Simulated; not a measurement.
# EuVO₄ seen along its three axes

EuVO₄ in the tetragonal space group I4₁/amd, a = 7.232 Å and c = 6.323 Å. The picture shows the structure after relaxing cell and atoms with PBEsol.

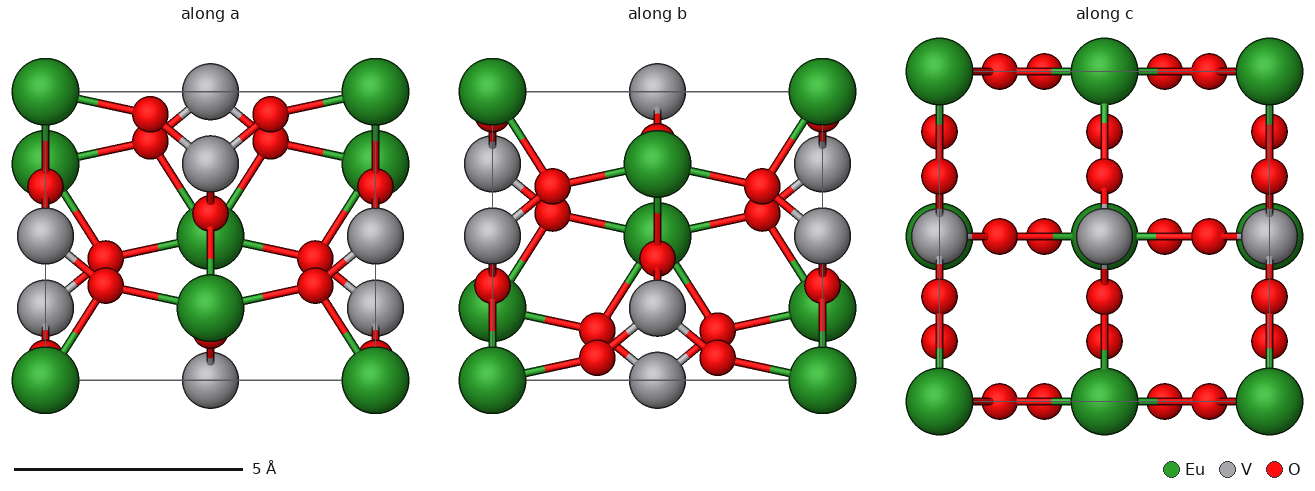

Down c the outline of the cell is a square, 7.23 Å on a side. The other two views show the cell's height c = 6.32 Å.

Atoms that lie behind one another merge in such a view: the 47 balls drawn show at 29 places down a, 29 places down b and 33 places down c.

Measured cost: 3.6 min on 8 threads of Arm Neoverse V1, shared host (cell relaxation, PBEsol, spin-polarised, EuVO4, 12 atoms, k-mesh 8×8×8, cutoff 420 eV).
